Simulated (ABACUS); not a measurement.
## Single-point calculation at one volume of an equation of state of CoO (part 1 of 2)

- system: CoO (2 atoms in the cell)
- method: Kohn-Sham DFT of a periodic cell, LDA, PseudoDojo NC SR 0.4.1 LDA stringent, spin-polarised (ABACUS 3.10.1)

The structure derives from an entry of the Crystallography Open Database. It belongs to a series of runs on one base structure; here: volume scaled by 0.98.

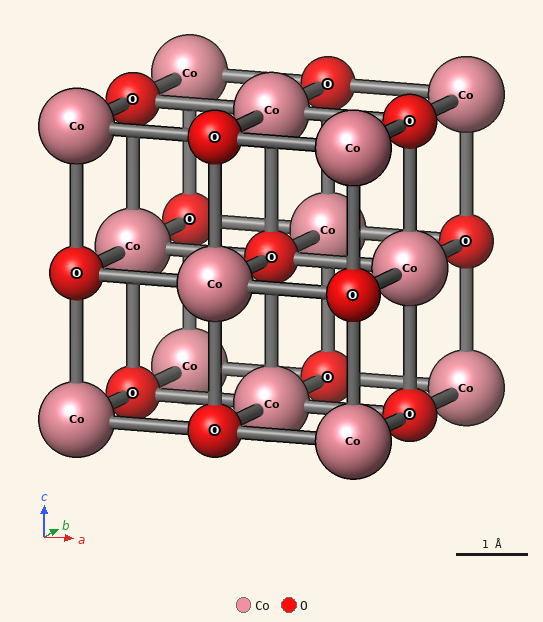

**Figure 1.** The input geometry (ball-and-stick view of the cell 4 times as large as that of the calculation, set on its symmetry axes, seen slightly off an axis). Near neighbours in the crystal (not all of them lie inside the picture): Co has 6 O at 2.12 Å; O has 6 Co at 2.12 Å.

## The input
```python
"""ABACUS run from a structure file: ASE reads it, the script writes STRU, KPT and INPUT."""
import re
import subprocess
from ase.io import read
from ase.units import Bohr

atoms = read("CoO.cif")
atoms = atoms[(-atoms.numbers).argsort(kind="stable")]  # ABACUS lists atoms element by element
pseudo = {'Co': 'Co.upf', 'O': 'O.upf'}
orbital = {}
magmoms = [2.0, 0.0]
kmesh = [9, 9, 9]
params = {
    'suffix': 'CoO',
    'calculation': 'scf',
    'basis_type': 'pw',
    'pseudo_dir': './',
    'symmetry': 1,
    'dft_functional': 'pz',
    'ecutwfc': 105,
    'pseudo_rcut': 10,
    'nspin': 2,
    'nbands': 17,
    'ks_solver': 'dav',
    'smearing_method': 'fd',
    'smearing_sigma': 0.00367493,
    'scf_thr': 1e-08,
    'scf_nmax': 100,
    'mixing_type': 'broyden',
    'mixing_beta': 0.4,
    'cal_force': 1,
    'cal_stress': 1,
    'kpar': 4,
}

symbols = atoms.get_chemical_symbols()
elements = list(dict.fromkeys(symbols))
lines = ["ATOMIC_SPECIES"] + [f"{e} {atoms.get_masses()[symbols.index(e)]:.4f} {pseudo[e]}" for e in elements]
if orbital:
    lines += ["", "NUMERICAL_ORBITAL"] + [orbital[e] for e in elements]
lines += ["", "LATTICE_CONSTANT", f"{1 / Bohr:.10f}", "", "LATTICE_VECTORS"]
lines += [" ".join(f"{x:.10f}" for x in v) for v in atoms.cell]
lines += ["", "ATOMIC_POSITIONS", "Direct"]
for e in elements:
    lines += ["", e, "0.0", str(symbols.count(e))]
    for i, p in enumerate(atoms.get_scaled_positions(wrap=False)):
        if symbols[i] == e:
            mag = "" if magmoms is None else " mag " + " ".join(str(x) for x in (magmoms[i] if isinstance(magmoms[i], list) else [magmoms[i]]))
            lines.append(" ".join(f"{x:.10f}" for x in p) + " 1 1 1" + mag)
open("STRU", "w").write("\n".join(lines) + "\n")
open("KPT", "w").write("K_POINTS\n0\nGamma\n%d %d %d 0 0 0\n" % tuple(kmesh))
open("INPUT", "w").write("INPUT_PARAMETERS\n" + "".join(f"{k:<20s}{v}\n" for k, v in params.items()))

done = subprocess.run(['mpirun', '-np', '4', 'abacus'])
if done.returncode:
    raise SystemExit(done.returncode)
log = open("OUT.CoO/running_scf.log").read()
print("final energy (eV):", re.findall(r"FINAL_ETOT_IS (\S+)", log))
```

## File CoO.cif
```
data_CoO
_cell_length_a 2.99416475
_cell_length_b 2.99416475
_cell_length_c 2.99416475
_cell_angle_alpha 60.00000000
_cell_angle_beta 60.00000000
_cell_angle_gamma 60.00000000
_space_group_name_H-M_alt 'P1'
_space_group_name_Hall 'P 1'
_space_group_IT_number 1
loop_
_space_group_symop_operation_xyz
'x,y,z'
loop_
_atom_site_label
_atom_site_type_symbol
_atom_site_symmetry_multiplicity
_atom_site_Wyckoff_symbol
_atom_site_fract_x
_atom_site_fract_y
_atom_site_fract_z
_atom_site_occupancy
Co1 Co 1 a 0.0000000000 0.0000000000 0.0000000000 1
O1 O 1 a 0.5000000000 0.5000000000 0.5000000000 1
```

## File INPUT
```
INPUT_PARAMETERS
suffix              CoO
calculation         scf
basis_type          pw
pseudo_dir          ./
symmetry            1
dft_functional      pz
ecutwfc             105
pseudo_rcut         10
nspin               2
nbands              17
ks_solver           dav
smearing_method     fd
smearing_sigma      0.00367493
scf_thr             1e-08
scf_nmax            100
mixing_type         broyden
mixing_beta         0.4
cal_force           1
cal_stress          1
kpar                4
```

## File STRU
```
ATOMIC_SPECIES
Co 58.9332 Co.upf
O 15.9990 O.upf

LATTICE_CONSTANT
1.8897261258

LATTICE_VECTORS
2.9941647500 0.0000000000 0.0000000000
1.4970823750 2.5930227366 0.0000000000
1.4970823750 0.8643409122 2.4447252811

ATOMIC_POSITIONS
Direct

Co
0.0
1
0.0000000000 0.0000000000 0.0000000000 1 1 1 mag 2.0

O
0.0
1
0.5000000000 0.5000000000 0.5000000000 1 1 1 mag 0.0
```

## File KPT
```
K_POINTS
0
Gamma
9 9 9 0 0 0
```

Hardware: 4 threads of Intel Xeon (Sapphire Rapids), 16 GiB of memory available, shared host.

Launch command:
```bash
OMP_NUM_THREADS=1 python run_abacus.py > log
```

## What the program printed
```
ABACUS v3.10.1

               Atomic-orbital Based Ab-initio Computation at UStc

 ------------------------------------------------------------------------------------

 READING GENERAL INFORMATION
                           global_out_dir = OUT.CoO/
                           global_in_card = INPUT
                               pseudo_dir = ./
                              orbital_dir =
                                    DSIZE = 4
                                    GSIZE = 1

 READING UNITCELL INFORMATION
                                    ntype = 2
                  lattice constant (Bohr) = 1.88973
              lattice constant (Angstrom) = 1

 READING ATOM TYPE 1
                               atom label = Co
                      L=0, number of zeta = 1
                      L=1, number of zeta = 1
                      L=2, number of zeta = 1
             number of atom for this type = 1
               magnetization of element 1 = 2

 READING ATOM TYPE 2
                               atom label = O
                      L=0, number of zeta = 1
                      L=1, number of zeta = 1
                      L=2, number of zeta = 1
             number of atom for this type = 1
               magnetization of element 2 = 0

                        TOTAL ATOM NUMBER = 2
DIRECT COORDINATES
    atom                   x                   y                   z     mag                  vx                  vy                  vz
taud_Co1            0.0000000000        0.0000000000        0.0000000000  2.0000        0.0000000000        0.0000000000        0.0000000000
taud_O1            0.5000000000        0.5000000000        0.5000000000  0.0000        0.0000000000        0.0000000000        0.0000000000

                          Volume (Bohr^3) = 128.088
                             Volume (A^3) = 18.9807

 Lattice vectors: (Cartesian coordinate: in unit of a_0)
             +2.99416                  +0                  +0
             +1.49708            +2.59302                  +0
             +1.49708           +0.864341            +2.44473
 Reciprocal vectors: (Cartesian coordinate: in unit of 2 pi/a_0)
            +0.333983           -0.192825           -0.136348
                   -0            +0.38565           -0.136348
                   +0                  -0           +0.409044
 The esolver type has been set to : ksdft_pw

                PAO radial cut off (Bohr) = 10

 Read in pseudopotential file is Co.upf
                     pseudopotential type = NC
          exchange-correlation functional = SLA PW NOGXNOGC
                 nonlocal core correction = 1
                        valence electrons = 17
                                     lmax = 2
                           number of zeta = 4
                     number of projectors = 6
                           L of projector = 0
                           L of projector = 0
                           L of projector = 1
                           L of projector = 1
                           L of projector = 2
                           L of projector = 2
 XC functional updated to : pz
          exchange-correlation functional = PZ
                PAO radial cut off (Bohr) = 10

 Read in pseudopotential file is O.upf
                     pseudopotential type = NC
          exchange-correlation functional = SLA PW NOGXNOGC
                 nonlocal core correction = 1
                        valence electrons = 6
                                     lmax = 2
                           number of zeta = 2
                     number of projectors = 5
                           L of projector = 0
                           L of projector = 0
                           L of projector = 1
                           L of projector = 1
                           L of projector = 2
 XC functional updated to : pz
          exchange-correlation functional = PZ
     initial pseudo atomic orbital number = 14
 The readin total magnetization is 2

 SETUP THE ELECTRONS NUMBER
            electron number of element Co = 17
      total electron number of element Co = 17
             electron number of element O = 6
       total electron number of element O = 6
            AUTOSET number of electrons:  = 23
                           occupied bands = 12
                                   NBANDS = 17
                                   NLOCAL = 18

%%%%%%%%%%%%%%%%%%%%%%%%%%%%%%%%%%%%%%%%%%%%%%%%%%%%%%%%%%%%%%%%%%%%%%%%%%%%%%%%%%%%%%%%%%%%%%%%%%%%%%%%%%
 Warning: the number of valence electrons in pseudopotential > 9 for Co: [Ar] 3d7 4s2
 Pseudopotentials with additional electrons can yield (more) accurate outcomes, but may be less efficient.
 If you're confident that your chosen pseudopotential is appropriate, you can safely ignore this warning.
%%%%%%%%%%%%%%%%%%%%%%%%%%%%%%%%%%%%%%%%%%%%%%%%%%%%%%%%%%%%%%%%%%%%%%%%%%%%%%%%%%%%%%%%%%%%%%%%%%%%%%%%%%

 SETUP THE PLANE WAVE BASIS
 energy cutoff for charge/potential (unit:Ry) = 420
            fft grid for charge/potential = [ 40, 40, 40 ]
                        fft grid division = [ 1, 1, 1 ]
        big fft grid for charge/potential = [ 40, 40, 40 ]
                                     nbxx = 64000
                                     nrxx = 64000

 SETUP PLANE WAVES FOR CHARGE/POTENTIAL
                    number of plane waves = 18643
                         number of sticks = 925

 PARALLEL PW FOR CHARGE/POTENTIAL
     PROC   COLUMNS(POT)             PW
        1            925          18643
 --------------- sum -------------------
        1            925          18643
                            number of |g| = 229
                                  max |g| = 37.9252
                                  min |g| = 0

----------- Double Check Mixing Parameters Begin ------------
mixing_type: broyden
mixing_beta: 0.4
mixing_gg0: 1
mixing_gg0_min: 0.1
mixing_beta_mag: 1.6
mixing_gg0_mag: 0
mixing_ndim: 8
----------- Double Check Mixing Parameters End ------------

 LATTICE VECTORS: (CARTESIAN COORDINATE: IN UNIT OF A0)
             +2.99416                  +0                  +0
             +1.49708            +2.59302                  +0
             +1.49708           +0.864341            +2.44473
                       right hand lattice = 1
                                   NORM_A = 2.99416
                                   NORM_B = 2.99416
                                   NORM_C = 2.99416
                           ALPHA (DEGREE) = 60
                           BETA  (DEGREE) = 60
                           GAMMA (DEGREE) = 60

 The lattice vectors have been changed (STRU_SIMPLE.cif)

(for optimal symmetric configuration:)
                             BRAVAIS TYPE = 3
                     BRAVAIS LATTICE NAME = 03. Cubic F (face-centered)
                                    ibrav = 3
                                    IBRAV = 3
                                  BRAVAIS = FACE CENTERED CUBIC
                       LATTICE CONSTANT A = 4.23439
Original cell was already a primitive cell.
                        ROTATION MATRICES = 48
              PURE POINT GROUP OPERATIONS = 48
                   SPACE GROUP OPERATIONS = 48
                              POINT GROUP = O_h
               POINT GROUP IN SPACE GROUP = O_h

 SETUP K-POINTS
                                    nspin = 2
                   Input type of k points = Monkhorst-Pack(Gamma)
                                   nkstot = 729
                       right hand lattice = 1
(for reciprocal lattice: )
                             BRAVAIS TYPE = 2
                     BRAVAIS LATTICE NAME = 02. Cubic I (body-centered)
                                    ibrav = 2
                       right hand lattice = 1
(for k-lattice: )
                             BRAVAIS TYPE = 2
                     BRAVAIS LATTICE NAME = 02. Cubic I (body-centered)
                                    ibrav = 2
                       right hand lattice = 1
                        ROTATION MATRICES = 48
                               nkstot_ibz = 35
K-POINTS REDUCTION ACCORDING TO SYMMETRY
     IBZ    DIRECT_X    DIRECT_Y    DIRECT_Z  WEIGHT  ibz2bz
       1  0.00000000  0.00000000  0.00000000  0.0014       0
       2  0.11111111  0.11111111  0.11111111  0.0110       1
       3  0.22222222  0.22222222  0.22222222  0.0110       2
       4  0.33333333  0.33333333  0.33333333  0.0110       3
       5  0.44444444  0.44444444  0.44444444  0.0110       4
       6  0.11111111  0.11111111  0.00000000  0.0082      10
       7  0.22222222  0.22222222  0.11111111  0.0329      11
       8  0.33333333  0.33333333  0.22222222  0.0329      12
       9  0.44444444  0.44444444  0.33333333  0.0329      13
      10 -0.44444444  0.44444444  0.44444444  0.0329      14
      11  0.44444444  0.33333333  0.33333333  0.0329      15
      12  0.22222222  0.22222222  0.33333333  0.0329      16
      13  0.22222222  0.11111111  0.11111111  0.0165      17
      14  0.22222222  0.22222222  0.00000000  0.0082      20
      15  0.33333333  0.11111111  0.33333333  0.0329      21
      16  0.44444444  0.44444444  0.22222222  0.0329      22
      17 -0.33333333  0.44444444  0.44444444  0.0329      23
      18 -0.44444444  0.33333333  0.33333333  0.0329      24
      19  0.44444444  0.22222222  0.22222222  0.0165      25
      20  0.33333333  0.33333333  0.00000000  0.0082      30
      21  0.44444444  0.44444444  0.11111111  0.0329      31
      22 -0.22222222  0.44444444  0.44444444  0.0329      32
      23 -0.33333333  0.33333333  0.33333333  0.0165      33
      24  0.44444444  0.44444444  0.00000000  0.0082      40
      25 -0.11111111  0.44444444  0.44444444  0.0165      41
      26  0.33333333  0.11111111  0.22222222  0.0329     102
      27  0.44444444  0.33333333  0.22222222  0.0658     103
      28 -0.44444444  0.44444444  0.33333333  0.0658     104
      29  0.44444444  0.33333333  0.11111111  0.0329     112
      30 -0.44444444  0.44444444  0.22222222  0.0658     113
[... 5 further k points ...]

                               nkstot now = 35
[... K-POINTS DIRECT COORDINATES: 35 rows ...]

           k-point number in this process = 9
       minimum distributed K point number = 8
[... stars of the k points ...]
                             nks(nspin=2) = 18
                          nkstot(nspin=2) = 70

[... K-POINTS CARTESIAN COORDINATES: 18 rows ...]

[... K-POINTS DIRECT COORDINATES: 18 rows ...]

 SETUP PLANE WAVES FOR WAVE FUNCTIONS
     energy cutoff for wavefunc (unit:Ry) = 105
              fft grid for wave functions = [ 40, 40, 40 ]
                    number of plane waves = 2733
                         number of sticks = 253

 PARALLEL PW FOR WAVE FUNCTIONS
     PROC   COLUMNS(POT)             PW
        1            253           2733
 --------------- sum -------------------
        1            253           2733

 SETUP NONLOCAL PSEUDOPOTENTIALS IN PLANE WAVE BASIS
 Co non-local projectors:
 projector 1 L=0
 projector 2 L=0
 projector 3 L=1
 projector 4 L=1
 projector 5 L=2
 projector 6 L=2
 O non-local projectors:
 projector 1 L=0
 projector 2 L=0
 projector 3 L=1
 projector 4 L=1
 projector 5 L=2
      TOTAL NUMBER OF NONLOCAL PROJECTORS = 31

 Init Non-Local PseudoPotential table :
 Init Non-Local-Pseudopotential done.

                                     npwx = 2334

 Make real space PAO into reciprocal space.
       max mesh points in Pseudopotential = 1001
     dq(describe PAO in reciprocal space) = 0.01
                                    max q = 1234

 number of pseudo atomic orbitals for Co is 4
WARNING: norm of atomic wavefunction # 4 of atomic type Co is 0.999943, renormalized

 number of pseudo atomic orbitals for O is 2

 -------------------------------------------
 SELF-CONSISTENT
 -------------------------------------------
                                 init_chg = atomic

 PW ALGORITHM --------------- ION=   1  ELEC=   1--------------------------------
 Notice: Threshold on eigenvalues was too large.
 hsover_error=0.23 > DRHO=0.160526
 Origin diag ethr = 0.01
 New diag ethr = 0.00069794
          total magnetism (Bohr mag/cell) = 2.27677
       absolute magnetism (Bohr mag/cell) = 2.27684
                        nelec for spin up = 12.6384
                      nelec for spin down = 10.3616

 Density error is 0.160797616885
                          Error Threshold = 0.000697939721777
----------------------------------------------------------
     Energy           Rydberg                 eV
----------------------------------------------------------
 E_KohnSham     -340.5337656735      -4633.1995745567
 E_Harris       -339.6113982449      -4620.6501218775
 E_Fermi        0.9897255143         13.4659064511
----------------------------------------------------------
```
